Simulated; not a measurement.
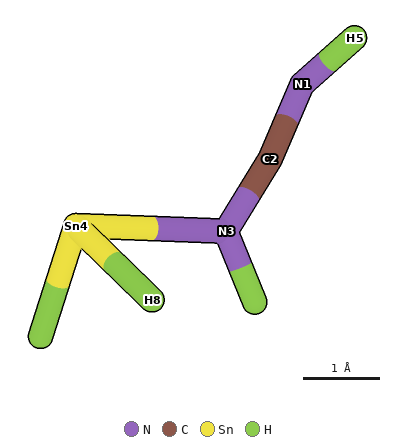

**Figure 1.** The input geometry (stick view, seen at a tilt; atoms are numbered from 1 in the order of the input). Sticks mark near contacts. Bond lengths as drawn: C–N 1.20 to 1.23 Å, H–N 1.01 Å, H–Sn 1.78 Å and N–Sn 2.43 Å.

Molecular dynamics of CH$_{4}$N$_{2}$Sn (part 1 of 2)

System: CH$_{4}$N$_{2}$Sn.
Method: RKS revPBE-d3bj/def2-SVP.

The geometry comes from this level: PBE0-D4/def2-TZVP. Figures and captions count atoms from 1; the log counts them from 0 in places.

What the program printed:
```
Functional definition: revPBE
  name "revPBE"
  cite "Zhang & Yang, Phys. Rev. Lett. 80, 890 (1998) doi:10.1103/PhysRevLett.80.890"
  cite "Perdew, Burke & Ernzerhof, Phys. Rev. Lett. 77, 3865 (1996) doi:10.1103/PhysRevLett.77.3865"
  parameter kappa = 1.245
  parameter beta = 0.06672455060314922
  exchange = pbe_x(kappa = kappa, mu = beta*pi^2/3)
  correlation = pbe_c(beta = beta)
1025 factors; their error is unknown
mean field evaluation 1: about -9902.2048 eV, gradient 5.8e1 eV
mean field evaluation 2: about -9888.5708 eV, gradient 9.4e1 eV
mean field evaluation 4: about -9909.2400 eV, gradient 4.5e0 eV
mean field evaluation 8: about -9909.2973 eV, gradient 5.7e-2 eV
mean field evaluation 16: about -9909.2598 eV, gradient 7.1e-5 eV
mean field -9909.25977689 eV, -364.1585800632 hartree, gradient 1.1e-5 eV, S^2 0.000000; 0 other end points of the search recorded, 0 dependent functions left out
the calculation of the forces begins
reference -9909.25982179 eV, -364.1585817133 hartree; 23, 23 occupied and 65, 65 virtual orbitals, 1025 factors
md step     0: t =     0.00 fs  T =  1000.0 K  F+E_penalty+E_count = -9909.63772186 eV  E_kin = 0.775560 eV  conserved = -9908.86216187 eV  (28 SCF iters)
these checks for a lower state are left out or cut short: starts, cluster_reference, orbital_swaps, neighbouring_geometries, increment
1025 factors; their error is unknown
mean field -9909.06948483 eV, -364.1515869590 hartree, gradient 1.5e-5 eV, S^2 0.000000; 0 other end points of the search recorded, 0 dependent functions left out
[... from here on the field's lines of each further geometry are left out, up to the last ...]
md step     1: t =     2.00 fs  T =   821.8 K  F+E_penalty+E_count = -9909.44929346 eV  E_kin = 0.637332 eV  conserved = -9908.81196174 eV  (29 SCF iters, 5 dispersion substeps)
md step     2: t =     4.00 fs  T =   678.5 K  F+E_penalty+E_count = -9909.35987515 eV  E_kin = 0.526215 eV  conserved = -9908.83366020 eV  (31 SCF iters, 5 dispersion substeps)
md step     3: t =     6.00 fs  T =   520.8 K  F+E_penalty+E_count = -9909.21315470 eV  E_kin = 0.403928 eV  conserved = -9908.80922689 eV  (30 SCF iters, 5 dispersion substeps)
md step     4: t =     8.00 fs  T =   586.5 K  F+E_penalty+E_count = -9909.30352437 eV  E_kin = 0.454846 eV  conserved = -9908.84867837 eV  (30 SCF iters, 5 dispersion substeps)
md step     5: t =    10.00 fs  T =   423.9 K  F+E_penalty+E_count = -9909.13727149 eV  E_kin = 0.328789 eV  conserved = -9908.80848235 eV  (30 SCF iters, 5 dispersion substeps)
md step     6: t =    12.00 fs  T =   392.9 K  F+E_penalty+E_count = -9909.15111502 eV  E_kin = 0.304751 eV  conserved = -9908.84636372 eV  (31 SCF iters, 5 dispersion substeps)
md step     7: t =    14.00 fs  T =   352.4 K  F+E_penalty+E_count = -9909.09656863 eV  E_kin = 0.273272 eV  conserved = -9908.82329712 eV  (31 SCF iters, 5 dispersion substeps)
md step     8: t =    16.00 fs  T =   386.1 K  F+E_penalty+E_count = -9909.11814432 eV  E_kin = 0.299408 eV  conserved = -9908.81873605 eV  (31 SCF iters, 5 dispersion substeps)
md step     9: t =    18.00 fs  T =   560.7 K  F+E_penalty+E_count = -9909.28373843 eV  E_kin = 0.434825 eV  conserved = -9908.84891316 eV  (31 SCF iters, 5 dispersion substeps)
md step    10: t =    20.00 fs  T =   632.4 K  F+E_penalty+E_count = -9909.29690034 eV  E_kin = 0.490469 eV  conserved = -9908.80643124 eV  (31 SCF iters, 5 dispersion substeps)
md step    11: t =    22.00 fs  T =   731.8 K  F+E_penalty+E_count = -9909.42015484 eV  E_kin = 0.567566 eV  conserved = -9908.85258922 eV  (31 SCF iters, 5 dispersion substeps)
md step    12: t =    24.00 fs  T =   620.1 K  F+E_penalty+E_count = -9909.29325833 eV  E_kin = 0.480960 eV  conserved = -9908.81229812 eV  (30 SCF iters, 5 dispersion substeps)
md step    13: t =    26.00 fs  T =   693.1 K  F+E_penalty+E_count = -9909.38309499 eV  E_kin = 0.537530 eV  conserved = -9908.84556489 eV  (30 SCF iters, 5 dispersion substeps)
md step    14: t =    28.00 fs  T =   644.7 K  F+E_penalty+E_count = -9909.30192104 eV  E_kin = 0.499999 eV  conserved = -9908.80192170 eV  (30 SCF iters, 5 dispersion substeps)
md step    15: t =    30.00 fs  T =   706.6 K  F+E_penalty+E_count = -9909.41657071 eV  E_kin = 0.548008 eV  conserved = -9908.86856239 eV  (29 SCF iters, 5 dispersion substeps)
md step    16: t =    32.00 fs  T =   619.1 K  F+E_penalty+E_count = -9909.30146989 eV  E_kin = 0.480115 eV  conserved = -9908.82135492 eV  (30 SCF iters, 5 dispersion substeps)
md step    17: t =    34.00 fs  T =   680.0 K  F+E_penalty+E_count = -9909.37790069 eV  E_kin = 0.527372 eV  conserved = -9908.85052917 eV  (29 SCF iters, 5 dispersion substeps)
md step    18: t =    36.00 fs  T =   612.1 K  F+E_penalty+E_count = -9909.31004259 eV  E_kin = 0.474705 eV  conserved = -9908.83533761 eV  (29 SCF iters, 5 dispersion substeps)
md step    19: t =    38.00 fs  T =   563.8 K  F+E_penalty+E_count = -9909.30020269 eV  E_kin = 0.437257 eV  conserved = -9908.86294596 eV  (30 SCF iters, 5 dispersion substeps)
the calculation of the forces begins
reference -9908.80635589 eV, -364.1419171489 hartree; 23, 23 occupied and 65, 65 virtual orbitals, 1025 factors
1025 factors; their error is unknown
mean field evaluation 192: about -9908.8063 eV, gradient 3.5e-3 eV
mean field -9908.80631067 eV, -364.1419154870 hartree, gradient 2.2e-5 eV, S^2 0.000000; 1 other end points of the search recorded, 0 dependent functions left out
the calculation of the forces begins
reference -9908.80635589 eV, -364.1419171489 hartree; 23, 23 occupied and 65, 65 virtual orbitals, 1025 factors
md step    20: t =    40.00 fs  T =   447.3 K  F+E_penalty+E_count = -9909.18453870 eV  E_kin = 0.346920 eV  conserved = -9908.83761892 eV  (29 SCF iters, 5 dispersion substeps)
```

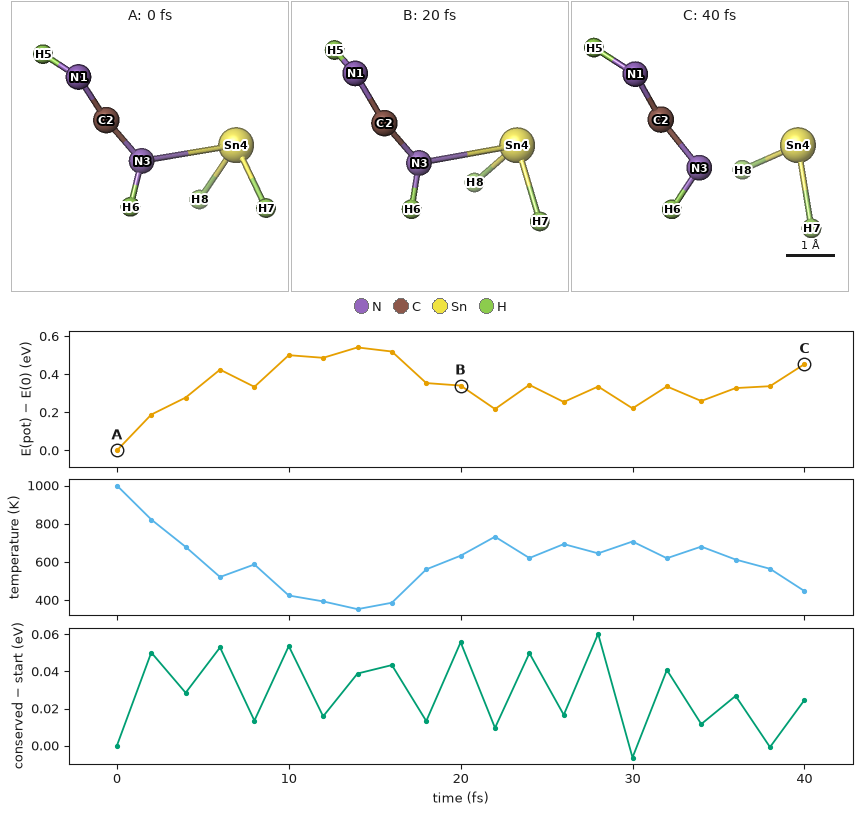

**Figure 2.** Frames of the molecular dynamics (ball-and-stick, seen at an oblique angle) above the curves, on which the letters mark them. The trajectory kept here has 21 frames over 40 fs. The temperature starts at 1000 K, ranges from 352 to 1000 K and averages 632 K over the second half. The potential energy ends 0.453 eV above its first value. The conserved quantity stays within 0.067 eV. After an unweighted best fit of the last frame on the first, the root-mean-square displacement is 0.30 Å.

```
Total energy: -9909.18458392 eV, -364.1558167724 hartree
Atom 0 at     0.319996     2.233431    -1.159868 Å, force    -0.186547     0.811843     0.968464 eV/Å
Atom 1 at     0.398918     1.262990    -0.406164 Å, force     1.535141    -2.088120     0.014787 eV/Å
Atom 2 at     0.735095     0.066261     0.042094 Å, force    -1.073378     3.424733     0.258344 eV/Å
Atom 3 at    -1.205793    -1.790271    -0.094196 Å, force     0.440452     0.213422     0.318949 eV/Å
Atom 4 at    -0.013692     3.237130    -1.035875 Å, force     0.083790    -1.864746    -0.094142 eV/Å
Atom 5 at     1.279406     0.181077     0.958516 Å, force    -0.633893    -0.452265    -1.273082 eV/Å
Atom 6 at     0.074576    -2.778791     0.737877 Å, force    -0.076449    -0.044329    -0.112114 eV/Å
Atom 7 at    -1.626476    -1.121738     1.548897 Å, force    -0.089116    -0.000539    -0.081206 eV/Å
Dipole moment:     0.245663     1.022868     0.010499 e Å
```

Trajectory as extended XYZ (Å, eV, eV/Å), 21 frames, from step=0 to step=20:
```
8
Properties=species:S:1:pos:R:3:forces:R:3 step=0 time_fs=0.0 energy=-9909.63772 temperature=1000.0
N     0.3680    2.1157   -1.1621    0.1976   1.0127  -1.2296
C     0.4055    1.1425   -0.4559    0.0291  -0.0069   0.3678
N     0.4348    0.0553    0.1140   -0.1782  -1.1592   0.3526
Sn   -1.1797   -1.7533   -0.0917   -0.4584  -0.0063  -0.3988
H    -0.1446    2.9499   -0.9138   -0.2953   0.5529   0.0870
H     1.1598   -0.1286    0.7959    0.4130  -0.1868   0.4302
H     0.2649   -2.7856   -0.0262    0.2788  -0.2063   0.0413
H    -1.2166   -1.6532    1.6840    0.0134  -0.0002   0.3495
8
Properties=species:S:1:pos:R:3:forces:R:3 step=1 time_fs=2.0 energy=-9909.44929 temperature=821.8
N     0.3688    2.1209   -1.1608    0.7220   0.0750  -1.3140
C     0.4302    1.1396   -0.4562   -0.1612   1.4931  -0.7934
N     0.4318    0.0732    0.1096   -0.8844  -2.3930   0.2857
Sn   -1.1802   -1.7550   -0.0912   -0.8643   0.2564  -0.7540
H    -0.2519    2.8259   -0.8475   -0.9302   1.6110   0.3534
H     1.1674   -0.1245    0.7319    1.4183  -0.6031   1.5039
H     0.2255   -2.7729   -0.0132    0.6532  -0.4512   0.1156
H    -1.2739   -1.6247    1.6567    0.0465   0.0118   0.6028
8
Properties=species:S:1:pos:R:3:forces:R:3 step=2 time_fs=4.0 energy=-9909.35988 temperature=678.5
N     0.3715    2.1264   -1.1630   -1.5134   2.2817  -0.3035
C     0.4543    1.1415   -0.4591   -0.2078   2.0633  -1.1921
N     0.4262    0.0844    0.1061    1.1770  -3.8188   2.2618
Sn   -1.1811   -1.7567   -0.0910   -0.9674   0.3495  -0.8122
H    -0.3948    2.7636   -0.7676    1.2603  -0.3380  -0.7206
H     1.2292   -0.1435    0.7255   -0.5663  -0.0334   0.0060
H     0.2111   -2.7775    0.0043    0.7372  -0.5032   0.1794
H    -1.3295   -1.5957    1.6526    0.0804  -0.0011   0.5812
8
Properties=species:S:1:pos:R:3:forces:R:3 step=3 time_fs=6.0 energy=-9909.21315 temperature=520.8
N     0.3701    2.1381   -1.1661   -2.4369   2.5930   0.1887
C     0.4778    1.1501   -0.4659   -0.2198   0.9658  -0.6761
N     0.4240    0.0852    0.1087    2.1381  -3.1734   2.2867
Sn   -1.1822   -1.7583   -0.0910   -0.7401   0.2109  -0.5771
H    -0.4894    2.6884   -0.7154    2.1215  -0.5365  -1.1876
H     1.2694   -0.1638    0.7193   -1.4642   0.2863  -0.5477
H     0.2250   -2.8013    0.0286    0.4695  -0.3046   0.2063
H    -1.3820   -1.5667    1.6706    0.1320  -0.0416   0.3067
8
Properties=species:S:1:pos:R:3:forces:R:3 step=4 time_fs=8.0 energy=-9909.30352 temperature=586.5
N     0.3620    2.1570   -1.1687   -1.5484   1.2966   0.1353
C     0.5005    1.1617   -0.4748   -0.2778  -0.8223   0.0946
N     0.4276    0.0771    0.1176    1.3509  -0.8368   0.3986
Sn   -1.1836   -1.7598   -0.0912   -0.3846  -0.0458  -0.2236
H    -0.5028    2.5926   -0.7086    1.1124   0.4882  -0.7836
H     1.2535   -0.1731    0.6921   -0.4982   0.0032   0.2346
H     0.2568   -2.8368    0.0609    0.0528   0.0062   0.1898
H    -1.4294   -1.5394    1.7005    0.1929  -0.0893  -0.0457
8
Properties=species:S:1:pos:R:3:forces:R:3 step=5 time_fs=10.0 energy=-9909.13727 temperature=423.9
N     0.3496    2.1795   -1.1709    1.2921  -1.0668  -0.5762
C     0.5224    1.1707   -0.4834   -0.4099  -1.8217   0.4653
N     0.4349    0.0668    0.1277   -0.3044   1.5360  -1.9320
Sn   -1.1851   -1.7613   -0.0915   -0.0919  -0.2796   0.0807
H    -0.4736    2.5156   -0.7319   -1.7629   2.0455   0.5901
H     1.2185   -0.1822    0.6740    1.3297  -0.5599   1.5500
H     0.2907   -2.8721    0.1004   -0.2965   0.2697   0.1457
H    -1.4695   -1.5154    1.7286    0.2438  -0.1232  -0.3235
8
Properties=species:S:1:pos:R:3:forces:R:3 step=6 time_fs=12.0 energy=-9909.15112 temperature=392.9
N     0.3408    2.1990   -1.1747    0.8427  -1.7121   0.3499
C     0.5429    1.1739   -0.4905   -0.8301  -1.5006   0.4801
N     0.4414    0.0608    0.1324    1.0016   1.8477  -1.5284
Sn   -1.1867   -1.7629   -0.0917    0.0998  -0.4127   0.2675
H    -0.5118    2.5168   -0.7325   -0.9387   1.5182   0.2553
H     1.2345   -0.2129    0.7151    0.0564  -0.0232   0.5498
H     0.3132   -2.8971    0.1455   -0.5022   0.4203   0.0939
H    -1.5002   -1.4962    1.7443    0.2705  -0.1375  -0.4680
```

Time and hardware: the run behind this (8 atoms in its input) took 28 s (wall time) on 2 threads of Arm Neoverse V1. Command: `dft run in.yaml --threads 2 --pin off --events-out ev --progress --plain --max-ram 4352MiB`. The host was shared, and the program was a development build.
